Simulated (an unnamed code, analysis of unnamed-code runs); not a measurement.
# Charge state −1 of Cl_i (4-fold void) in Li2ZnCl4 (Fd-3m), part 2 of 3

Wanted: the geometry of Cl_i (4-fold void) at charge −1 in Li2ZnCl4 (Fd-3m), and the states that it brings. We take a cell of 56 host atoms with 1 Cl put in.

unnamed code; plane-wave PAW DFT, PBEsol; relaxation and single points of a defect supercell at fixed charge in a uniform background.

So far: The structure; Geometry, PBEsol.

## Step 2: Geometry, PBEsol (continued)

Level of this step: plane-wave PAW DFT, PBEsol; relaxation of all atoms of a defect supercell at fixed charge in a uniform background; PAW set soft_1 (unnamed code).

The steps of the relaxation:

```csv
step,energy less that of the first step (eV),largest force component (eV/Å)
1,0.0000,6.9706
2,-3.1169,3.5568
3,-4.5638,0.8704
4,-4.8708,0.2067
5,-4.9447,0.1621
6,-5.0172,0.0972
7,-5.0284,0.0918
8,-5.0733,0.0812
9,-5.0775,0.1401
10,-5.0836,0.0614
11,-5.0877,0.0392
12,-5.0875,0.0502
13,-5.0877,0.0392
14,-5.0877,0.0494
15,-5.0909,0.0266
16,-5.0925,0.0129
17,-5.0927,0.0072
18,-5.0928,0.0042
```

Relaxation step 12 was tried and not accepted.

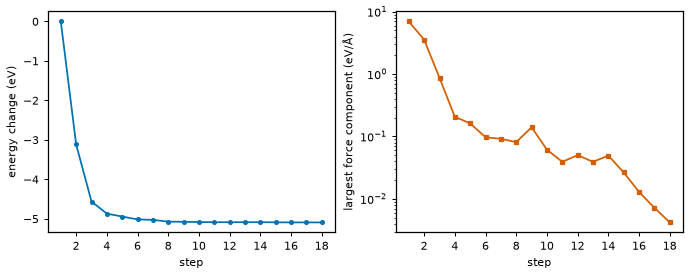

Energy and largest force along the relaxation.

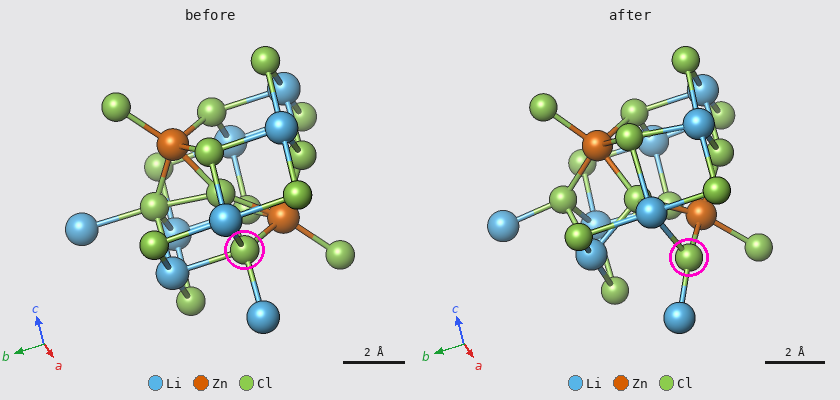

Before and after: the atoms that start within 5 Å of the centre. Cl49, which moves most, is ringed if it is among them.

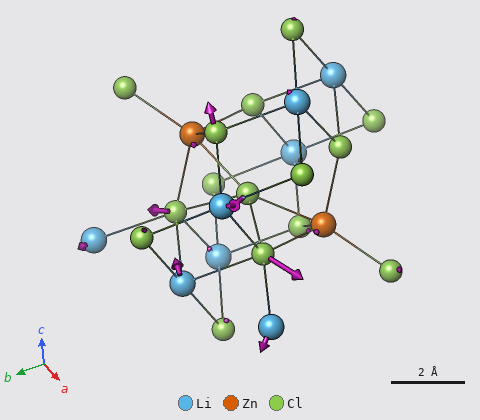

Displacements in the relaxation from the typed sites near the centre, exaggerated, the mean shift taken out; the longest in the cell stands for 0.97 Å.

The atoms that moved most (Å, from the sites as typed, ahead of the random displacement, the mean shift of all atoms taken out):

```csv
atom,dx,dy,dz,length
Cl49,0.175,-0.644,-0.710,0.974
Cl46,0.097,0.528,0.322,0.626
Cl57,-0.346,0.181,-0.463,0.606
Cl31,-0.404,-0.098,0.283,0.503
Li3,0.384,-0.097,0.216,0.451
Li10,-0.059,0.054,0.436,0.443
Li13,0.077,0.222,-0.280,0.366
Cl45,0.026,-0.296,-0.200,0.358
```

The largest force component ends at 0.0042 eV/Å, within the tolerance of 0.01 eV/Å. The energy fell by 5.09 eV, counted from the randomly displaced start.

Neighbours of Cl57 at the end:

```csv
atom,distance (Å)
Zn18,2.297
Zn21,2.425
Li3,2.466
Li10,2.482
Cl49,2.783
Cl46,2.857
Cl31,2.928
Cl33,3.173
```

## Step 3: Single point on the relaxed structure

This run also reports how far each state near the gap is spread.

Input file qm1.point/input.yaml:

```yaml
crystal:
  checkpoint: "../qm1.relax_smeared.run"
  host: checkpoint
total_charge: -1
basis:
  ecutwfc: 420
  xc_grid: 2
hamiltonian:
  xc: pbesol
  pseudopotentials: { kind: paw, paw: { folder: soft_1 }, xc_functional: pbe }
kpoints:
  mp_grid: { grid: [1, 1, 1] }
scf:
  occupations: { method: fermi_dirac, width: 0.01 }
  max_iter: 60
output:
  forces: true
  eigenvalues: true
  charged_corrections:
    epsilon: 3.24
    static_epsilon: 8.04
    defect_position: [0.125, 0.408707, 0.341293]
  eigenstates: { localisation: true }
  populations: true
  band_densities: [{ bands: [v1, v1] }, { bands: [c1, c1] }]
  write_density: true
  write_potential: true
  volumetric_format: npy
checkpoint:
  read: "../qm1.relax_smeared.run"
  write: "../qm1.point.run"
  compress: false
  write_wavefunctions: false
  write_every: 100000
```

Started as:

```console
> dft run input.yaml --threads 4 --pin off --max-ram 7536MiB --backend cpu --events-out ev --progress --plain --runs-dir out
```

Numbers of over 12 decimals in the logs are rounded to 6 here.

The log of the run:

```text
[...]
crystal.checkpoint: the structure is that of <dir>, a `relax` run, at its step 18: its result, under pbesol at a charge of -1 e; 57 atoms read, 0 with a starting moment; crystal.structure_sha256 for this input is
[...]
Crystal: 57 atoms, lattice volume = 1071.315 Å³
Basis set: ecut = 420 eV, 20863 PW (Γ), exchange–correlation on 144×144×144 points (8 copies of the dense FFT grid, shifted against one another)
Bands: 245, of which v1, the nominal top of the filled ones, is band 188 counted from 1 (187 counted from 0)
Symmetry: 1 space group operations
[...]
k-points: 1
[...]
Stability of the state it starts from, as read at its close in the unpolarized treatment: not read negative (Ritz values of 1 − χ₀K, real part plus size of imaginary part, from 1.1 to 1.3, by its mixing steps under no symmetry)
[...]
SCF iter   1: F=—  HF=-64581.240690 eV  |F-HF|=—  |Δ(HF+E_count)|=         —  Δρ=1.34e-6  dr2=2.01e-8  ethr=1.69e-11  ⟨swp⟩=5.0  Hψ=599  notcnv=0
[...]
SCF iter   2: F=-64581.240690 eV  HF=-64581.240690 eV  |F-HF|=6.18e-9  |Δ(HF+E_count)|=   1.05e-8  Δρ=8.47e-7  dr2=9.34e-9  ethr=5.34e-12  ⟨swp⟩=7.0  Hψ=1240  notcnv=0
SCF 1 converged in 2 iterations: F = -64581.240690 eV  dr2 = 9.34e-9
[...]
SCF converged after 2 iterations
Free energy (F): -64581.240690 eV
[...]
Internal energy: -64581.240690 eV  (E = F + TS)
E sigma→0 (E₀):  -64581.240690 eV
Fermi energy:    4.999976 eV
[...]
--- Forces (eV/Å), atoms counted from 1 ---
  atom   1  Li    -0.00035489     0.00048300     0.00004596
  atom   2  Li     0.00009494    -0.00052400    -0.00007708
  atom   3  Li    -0.00186448    -0.00066228     0.00078539
  [... 6 atoms left out ...]
  atom  10  Li     0.00087935    -0.00114272    -0.00035457
  [... 7 atoms left out ...]
  atom  18  Zn    -0.00135799     0.00170221     0.00237941
  [... 2 atoms left out ...]
  atom  21  Zn     0.00269356    -0.00160106    -0.00055785
  [... 9 atoms left out ...]
  atom  31  Cl     0.00121075     0.00294220    -0.00135016
  [... 1 atom left out ...]
  atom  33  Cl    -0.00132522    -0.00075974    -0.00156991
  [... 7 atoms left out ...]
  atom  41  Cl     0.00061596    -0.00067660     0.00011491
  [... 4 atoms left out ...]
  atom  46  Cl    -0.00203510    -0.00111607     0.00022228
  [... 6 atoms left out ...]
  atom  53  Cl     0.00012449    -0.00210056     0.00009454
  [... 3 atoms left out ...]
  atom  57  Cl    -0.00086633     0.00181967    -0.00419869
  max |Σ_I F_I| component: 3.18e-5 eV/Å
--- Charged-cell corrections in eV (Makov–Payne, q = -1.000 e, ε = 3.240 of the electrons, 8.040 with the ions) ---
[...]
E_corr1          = +0.616182  (monopole, q²α_M/2εL)
  F Makov-Payne    = n/a  (the rows are of the electrons' constant alone; dft place-levels tells what screens the charge)
[...]
--- Band table (eV) ---
[...]
--- Löwdin populations: 57 sites ---
  site symbol       q [e]
     0     Li      2.3527
     1     Li      2.3523
     2     Li      2.3436
  [... 6 atoms left out ...]
     9     Li      2.3411
  [... 7 atoms left out ...]
    17     Zn     10.6237
  [... 2 atoms left out ...]
    20     Zn     10.6120
  [... 9 atoms left out ...]
    30     Cl      7.6222
  [... 1 atom left out ...]
    32     Cl      7.6005
  [... 7 atoms left out ...]
    40     Cl      7.6084
  [... 4 atoms left out ...]
    45     Cl      7.6249
  [... 6 atoms left out ...]
    52     Cl      7.6048
  [... 3 atoms left out ...]
    56     Cl      7.5830
  spilling = 0.006877 (of n_electrons = 376.000000)
--- Band densities, each state counted as filled ---
  window                                       electrons  max residual (eV)  cut levels
  bands: [v1, v1]                               2.000000             2.6e-9           0
  bands: [c1, c1]                               2.000000             1.4e-5           0
```

It took 4.8 s on 4 threads of Arm Neoverse V2, shared host; peak memory 1.1 GiB; 17 s of CPU time.

States next to the filling edge at the first k-point, on the run's own zero (eigenstates.tsv). The participation number counts the atoms that a state is spread over, of 57; bands count from 0.

```csv
spin,band,energy (eV),occupation,participation,largest share on,share
both,182,2.370,2.00,34.2,Cl57,0.06
both,183,2.468,2.00,24.1,Cl50,0.09
both,184,2.509,2.00,8.2,Cl49,0.23
both,185,2.601,2.00,6.5,Cl49,0.32
both,186,2.929,2.00,5.1,Cl57,0.31
both,187,3.448,2.00,5.9,Cl49,0.29
both,188,6.552,0.00,35.8,Zn21,0.06
both,189,6.755,0.00,33.9,Zn19,0.06
both,190,7.913,0.00,14.3,Zn18,0.17
both,191,8.168,0.00,17.9,Zn21,0.13
both,192,8.219,0.00,10.2,Zn20,0.21
```

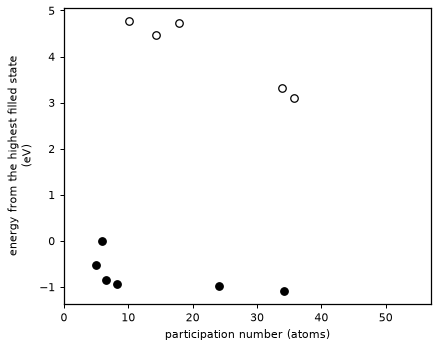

States next to the filling edge at the first k-point: energy against spread. Filled marks are occupied, open marks empty.

Under PBEsol at the zone centre alone, the highest filled state is spread over 6 of 57 atoms, and the lowest empty one, 3.10 eV above it, is spread over 36 of 57 atoms.

Löwdin populations of the atoms near the centre, and their excess over far atoms of the same element, which can also hold differences between inequivalent host sites (the log counts sites from 0):

```csv
atom,distance from the centre (Å),electrons,excess
Cl57,0.61,7.583,-0.019
Zn18,2.17,10.624,0.014
Zn21,2.25,10.612,0.002
Cl33,2.72,7.601,-0.001
Cl46,2.85,7.625,0.023
Li10,2.88,2.341,-0.012
Cl41,2.92,7.608,0.007
Cl53,2.96,7.605,0.003
```

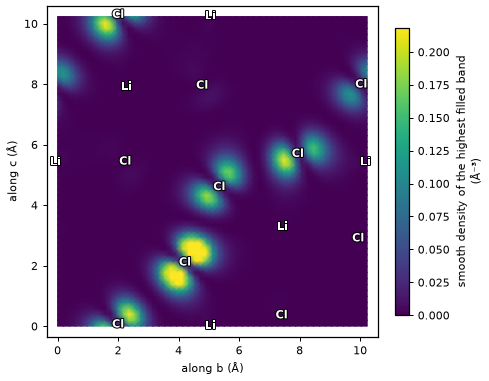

Smooth density of the highest filled band in the bc plane at fractional x = 0.125, through the centre, with atoms of Li and Cl within 0.45 Å of it.

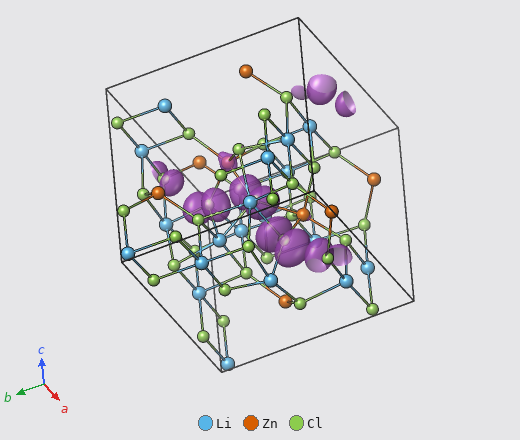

Surface of smooth density of the highest filled band = 0.026 Å⁻³, which holds about 70 % of the integral of its size.

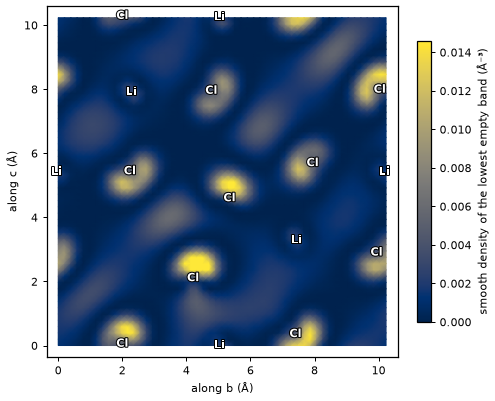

Smooth density of the lowest empty band in the bc plane at fractional x = 0.125, through the centre, with atoms of Li and Cl within 0.45 Å of it.

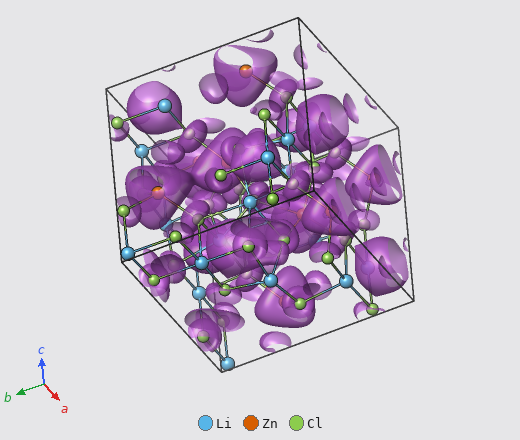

Surface of smooth density of the lowest empty band = 0.0031 Å⁻³, which holds about 70 % of the integral of its size.

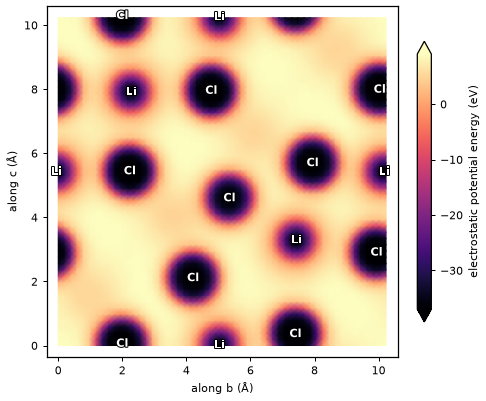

Electrostatic potential energy in the bc plane at fractional x = 0.125, through the centre, with atoms of Li and Cl within 0.45 Å of it. With pseudopotentials it is smooth inside the atoms' cores, unlike the true potential.

[end of part 2 of 3]

[Logs are printed without paths, hosts, clocks, repeated set-up lines and the standing remarks that a program may print on its own settings, such as how far it seeks lower states.]

[Hosts, paths, dates, database ids (printed as entryN), source tags and the programs' standing remarks are cut or masked in the printed files.]

[A defect's name tells the site on which it was built; relaxed atoms can leave that site.]

[For some hosts the program warned that the k-mesh of the response run may be too coarse for force constants and the static dielectric constant; such warnings are not shown here.]
